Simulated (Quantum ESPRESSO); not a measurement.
# GdS: which magnetic order is lowest

Wanted: the moments of GdS and the energy of each order that was tried.

Program: Quantum ESPRESSO 7.5. Level of theory: PBE with U = 6 eV on Gd f (atomic projectors); plane waves with SSSP 1.3 efficiency PBE potentials, no spin-orbit coupling. Results are calculated unless marked as measured.

**1. Starting point**

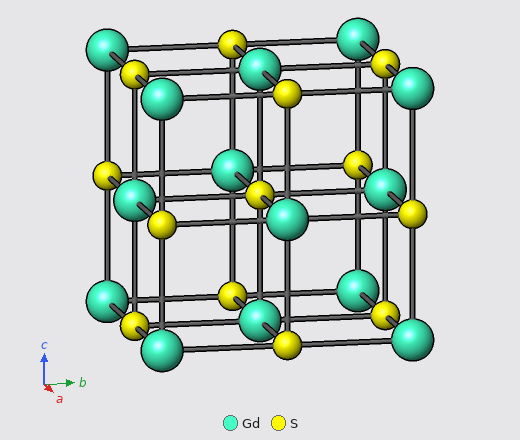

The starting structure, seen slightly off an axis (gadolinium teal, sulfur yellow). This picture shows the conventional cell, with its axes. Some periodic images of atoms are drawn too.

As a file:

```cif
data_structure
_symmetry_space_group_name_H-M 'P 1'
_symmetry_Int_Tables_number 1
_cell_length_a 3.9536
_cell_length_b 3.9536
_cell_length_c 3.9536
_cell_angle_alpha 60.000
_cell_angle_beta 60.000
_cell_angle_gamma 60.000
_cell_volume 43.70
loop_
_atom_site_label
_atom_site_type_symbol
_atom_site_fract_x
_atom_site_fract_y
_atom_site_fract_z
_atom_site_occupancy
Gd1 Gd 0.00000 0.00000 0.00000 1
S2 S 0.50000 0.50000 0.50000 1
```

The cell comes from Materials Project 2023-11-01, a database of computed structures, and need not be the stable phase.

**2. Run 1 (ferro +)**

The signs are those of the starting moments on the seeded atoms, the atoms that are given a moment.

pw.in reads:

```
&CONTROL
  calculation = 'scf'
  prefix = 'pwscf'
  outdir = './tmp'
  pseudo_dir = './pseudo'
  disk_io = 'nowf'
/
&SYSTEM
  ibrav = 0
  celldm(1) = 8
  nat = 2
  ntyp = 2
  ecutwfc = 50
  ecutrho = 400
  nbnd = 22
  occupations = 'smearing'
  smearing = 'fd'
  degauss = 0.00367493
  nspin = 2
  starting_magnetization(1) = 0.3889
  starting_magnetization(2) = 0
/
&ELECTRONS
  conv_thr = 4d-09
  electron_maxstep = 150
  mixing_beta = 0.3
/
ATOMIC_SPECIES
Gd    157.2500 Gd.paw.z_18.atompaw.wentzcovitch.v1.2.upf
S      32.0600 s_pbe_v1.4.uspp.F.UPF
CELL_PARAMETERS alat
   0.0000000000000    0.6603644154313    0.6603644154313
   0.6603644154313    0.0000000000000    0.6603644154313
   0.6603644154313    0.6603644154313    0.0000000000000
ATOMIC_POSITIONS crystal
Gd      0.0000000000    0.0000000000    0.0000000000
S       0.5000000000    0.5000000000    0.5000000000
K_POINTS automatic
8 8 8 0 0 0
HUBBARD {atomic}
U Gd-4f 6.0000
```

The run is started by

```
$ OMP_NUM_THREADS=1 mpirun -n 4 pw.x -nk 4 -in pw.in > pw.out
```

The log of the run:

```text
Program PWSCF v.7.5 starts

     file Gd.paw.z_18.atompaw.wentzcovitch.v1.2.upf: wavefunction(s)  6S 0P 5D 0D 4F 0F renormalized
     Message from routine setup:
     using ibrav=0 with symmetry is DISCOURAGED, use correct ibrav instead

     K-points division:     npool     =       4
     Subspace diagonalization in iterative solution of the eigenvalue problem:

     G-vector sticks info
     --------------------
     sticks:   dense  smooth     PW     G-vecs:    dense   smooth      PW
     Sum        1531     769    241                39885    14163    2421

     Using Slab Decomposition

     bravais-lattice index     =            0
     lattice parameter (alat)  =       8.0000  a.u.
     unit-cell volume          =     294.8838 (a.u.)^3
     number of atoms/cell      =            2
     number of atomic types    =            2
     number of electrons       =        24.00
     number of Kohn-Sham states=           22
     kinetic-energy cutoff     =      50.0000  Ry
     charge density cutoff     =     400.0000  Ry
     scf convergence threshold =      4.0E-09
     mixing beta               =       0.3000
     number of iterations used =            8  plain     mixing
     Exchange-correlation=  SLA  PW   PBX  PBC
                           (   1   4   3   4   0   0   0)
     Hubbard projectors: atomic
     Hubbard parameters of DFT+U (Dudarev formulation) in eV:
     U(Gd-4f) =  6.0000

     Internal variables: lda_plus_u =T, lda_plus_u_kind = 0

     Internal variables: orbital_resolved =F, hub_pot_fix =F, apply_U = F

     celldm(1)=   8.000000  celldm(2)=   0.000000  celldm(3)=   0.000000
     celldm(4)=   0.000000  celldm(5)=   0.000000  celldm(6)=   0.000000

     crystal axes: (cart. coord. in units of alat)
               a(1) = (   0.000000   0.660364   0.660364 )
               a(2) = (   0.660364   0.000000   0.660364 )
               a(3) = (   0.660364   0.660364   0.000000 )

     reciprocal axes: (cart. coord. in units 2 pi/alat)
               b(1) = ( -0.757158  0.757158  0.757158 )
               b(2) = (  0.757158 -0.757158  0.757158 )
               b(3) = (  0.757158  0.757158 -0.757158 )

     PseudoPot. # 1 for Gd read from file:
     Gd.paw.z_18.atompaw.wentzcovitch.v1.2.upf
     Pseudo is Projector augmented-wave + core cor, Zval = 18.0
     Generated using ATOMPAW code
     Shape of augmentation charge: BESSEL
     Using radial grid of 1110 points,  8 beta functions with:
                l(1) =   0
                l(2) =   0
                l(3) =   1
                l(4) =   1
                l(5) =   2
                l(6) =   2
                l(7) =   3
                l(8) =   3
     Q(r) pseudized with 0 coefficients

     PseudoPot. # 2 for S  read from file:
     s_pbe_v1.4.uspp.F.UPF
     Pseudo is Ultrasoft + core correction, Zval =  6.0
     Generated by new atomic code, or converted to UPF format
     Using radial grid of  907 points,  6 beta functions with:
                l(1) =   0
                l(2) =   0
                l(3) =   1
                l(4) =   1
                l(5) =   2
                l(6) =   2
     Q(r) pseudized with  8 coefficients,  rinner =    1.300   1.300   1.300
                                                       1.300   1.300

     atomic species   valence    mass     pseudopotential
     Gd               18.00   157.25000     Gd( 1.00)
     S                 6.00    32.06000     S ( 1.00)

     Starting magnetic structure
     atomic species   magnetization
     Gd              0.389
     S               0.000

     48 Sym. Ops., with inversion, found

   Cartesian axes

     site n.     atom                  positions (alat units)
         1        Gd     tau(   1) = (   0.0000000   0.0000000   0.0000000  )
         2        S      tau(   2) = (   0.6603644   0.6603644   0.6603644  )

     number of k points=    29  Fermi-Dirac smearing, width (Ry)=  0.0037
                       cart. coord. in units 2pi/alat
        k(    1) = (   0.0000000   0.0000000   0.0000000), wk =   0.0019531
        k(    2) = (   0.0946447   0.0946447  -0.0946447), wk =   0.0156250
        k(    3) = (   0.1892894   0.1892894  -0.1892894), wk =   0.0156250
        k(    4) = (   0.2839341   0.2839341  -0.2839341), wk =   0.0156250
        k(    5) = (  -0.3785788  -0.3785788   0.3785788), wk =   0.0078125
        [... 24 further k-points ...]

     Dense  grid:    39885 G-vectors     FFT dimensions: (  48,  48,  48)

     Smooth grid:    14163 G-vectors     FFT dimensions: (  36,  36,  36)

     Generating pointlists ...
     new r_m :   0.2724 (alat units)  2.1792 (a.u.) for type    1
     new r_m :   0.2724 (alat units)  2.1792 (a.u.) for type    2

     Initial potential from superposition of free atoms

     starting charge      23.9948, renormalised to      24.0000

     STARTING HUBBARD OCCUPATIONS:

     =================== HUBBARD OCCUPATIONS ===================
     ------------------------ ATOM    1 ------------------------
     Tr[ns(  1)] (up, down, total) =   7.00000  0.00000  7.00000
     Atomic magnetic moment for atom   1 =   7.00000
     [... lines left out ...]
     Number of occupied Hubbard levels =    7.0000

     Atomic wfc used for Hubbard projectors are NOT orthogonalized

     Starting wfcs are   36 randomized atomic wfcs
     Checking if some PAW data can be deallocated...

     Self-consistent Calculation

     iteration #  1     ecut=    50.00 Ry     beta= 0.30
     Davidson diagonalization with overlap
     ethr =  1.00E-02,  avg # of iterations =  6.9

     =================== HUBBARD OCCUPATIONS ===================
     ------------------------ ATOM    1 ------------------------
     Tr[ns(  1)] (up, down, total) =   7.00797  0.03991  7.04788
     Atomic magnetic moment for atom   1 =   6.96806
     [... lines left out ...]
     Number of occupied Hubbard levels =    7.0479

     total energy              =    -708.23919801 Ry
     estimated scf accuracy    <       0.28733717 Ry

     total magnetization       =     7.56 Bohr mag/cell
     absolute magnetization    =     7.70 Bohr mag/cell

     iteration #  2     ecut=    50.00 Ry     beta= 0.30
     Davidson diagonalization with overlap
     ethr =  1.20E-03,  avg # of iterations =  1.9

     total energy              =    -708.35644642 Ry
     estimated scf accuracy    <       0.12736602 Ry

     total magnetization       =     7.51 Bohr mag/cell
     absolute magnetization    =     7.64 Bohr mag/cell

     iteration #  3     ecut=    50.00 Ry     beta= 0.30
     Davidson diagonalization with overlap
     ethr =  5.31E-04,  avg # of iterations =  1.4

     total energy              =    -708.37688485 Ry
     estimated scf accuracy    <       0.01779004 Ry

     total magnetization       =     7.41 Bohr mag/cell
     absolute magnetization    =     7.53 Bohr mag/cell

     [... further iterations left out ...]

     iteration #  8     ecut=    50.00 Ry     beta= 0.30
     Davidson diagonalization with overlap
     ethr =  8.42E-09,  avg # of iterations =  2.5

     total energy              =    -708.37922292 Ry
     estimated scf accuracy    <       0.00000020 Ry

     total magnetization       =     7.25 Bohr mag/cell
     absolute magnetization    =     7.32 Bohr mag/cell

     iteration #  9     ecut=    50.00 Ry     beta= 0.30
     Davidson diagonalization with overlap
     ethr =  8.31E-10,  avg # of iterations =  4.2

     total energy              =    -708.37922389 Ry
     estimated scf accuracy    <       0.00000005 Ry

     total magnetization       =     7.25 Bohr mag/cell
     absolute magnetization    =     7.32 Bohr mag/cell

     iteration # 10     ecut=    50.00 Ry     beta= 0.30
     Davidson diagonalization with overlap
     ethr =  2.25E-10,  avg # of iterations =  2.7

     total energy              =    -708.37922396 Ry
     estimated scf accuracy    <       0.00000004 Ry

     total magnetization       =     7.25 Bohr mag/cell
     absolute magnetization    =     7.32 Bohr mag/cell

     iteration # 11     ecut=    50.00 Ry     beta= 0.30
     Davidson diagonalization with overlap
     ethr =  1.60E-10,  avg # of iterations =  2.3

     Magnetic moment per site  (integrated on atomic sphere of radius R)
     atom   1 (R=0.272)  charge= 15.1866  magn=  7.0625
     atom   2 (R=0.272)  charge=  5.2301  magn= -0.0319

     End of self-consistent calculation

     =================== HUBBARD OCCUPATIONS ===================
     ------------------------ ATOM    1 ------------------------
     Tr[ns(  1)] (up, down, total) =   7.00981  0.04027  7.05008
     Atomic magnetic moment for atom   1 =   6.96955
     [... lines left out ...]
     Number of occupied Hubbard levels =    7.0501

     [... lines left out ...]
     the Fermi energy is    13.9072 ev

!    total energy              =    -708.37922397 Ry
     estimated scf accuracy    <          1.2E-09 Ry
     smearing contrib. (-TS)   =      -0.00058899 Ry
     internal energy E=F+TS    =    -708.37863498 Ry

     The total energy is F=E-TS. E is the sum of the following terms:
     one-electron contribution =     -97.05096160 Ry
     hartree contribution      =      64.95703407 Ry
     xc contribution           =     -32.23709443 Ry
     ewald contribution        =    -178.49355274 Ry
     Hubbard energy            =       0.00664918 Ry
     one-center paw contrib.   =    -465.56070947 Ry

     total magnetization       =     7.25 Bohr mag/cell
     absolute magnetization    =     7.32 Bohr mag/cell

     convergence has been achieved in  11 iterations

=------------------------------------------------------------------------------=
   JOB DONE.
=------------------------------------------------------------------------------=
```

It took 17 s on 4 MPI ranks of Intel Xeon 6975P-C (Granite Rapids), shared host; peak memory 0.88 GiB; 68 s of CPU time.

Spin moment in the atom's sphere by atom:

```
atom  spin moment in the atom's sphere (μB)
 Gd1                                   7.06
  S2                                  -0.03
```

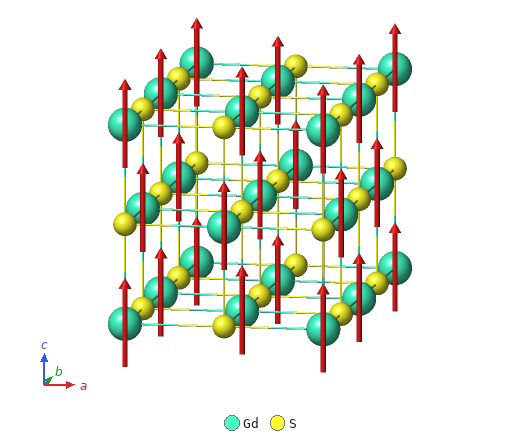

Spin moment in the atom's sphere as arrows, the longest 7.06 μB. Up and down stand for the sign. Arrows give size and sign along the axis of quantisation, drawn up and down the page. 1×2×1 conventional cells are drawn. Some periodic images of atoms are drawn too.

Numbers from this step:

```yaml
smearing_term_ts: 0.008014 eV
magnetization: 7.248 μB
absolute_magnetization: 7.319 μB
final_state: ferromagnetic
```

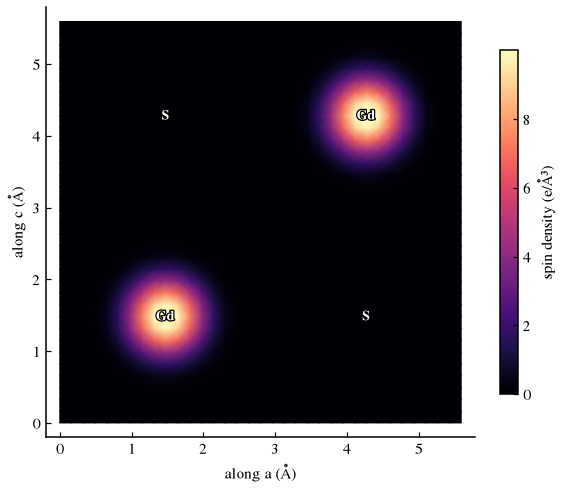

Spin density in the ac plane of the conventional cell at fractional y = 0.000, with atoms of Gd and S within 0.2 Å of it. The map starts off the cell's origin, so that atoms lie inside it.

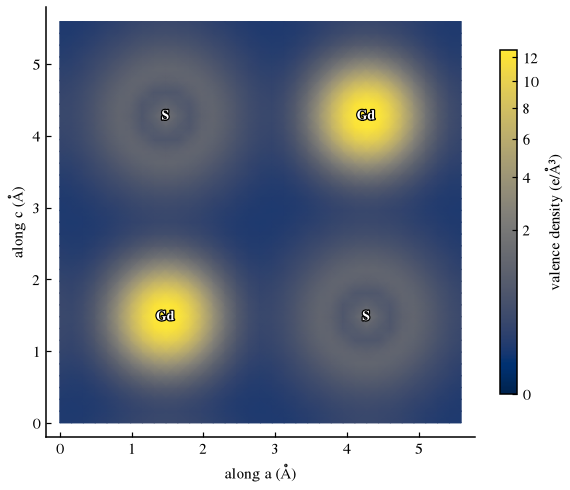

Valence density in the ac plane of the conventional cell at fractional y = 0.000, with atoms of Gd and S within 0.2 Å of it. It is the smooth field of the valence electrons, not physical close to the nuclei. The map starts off the cell's origin, so that atoms lie inside it. The colour scale is stretched toward low values.

(Part 1 of 2 ends here.)

[Logs and program files are shortened in this print: banners, set-up blocks, solver, clock and traceback lines can be left out without a mark of their own.]

[Logs are printed without paths, hosts, clocks, repeated set-up lines and the standing remarks that a program may print on its own settings, such as how far it seeks lower states.]

[Hosts, paths, dates, database ids (printed as entryN), source tags and the programs' standing remarks are cut or masked in the printed files.]

[Where a cell is said to come from a database of computed structures, the database is the Materials Project.]
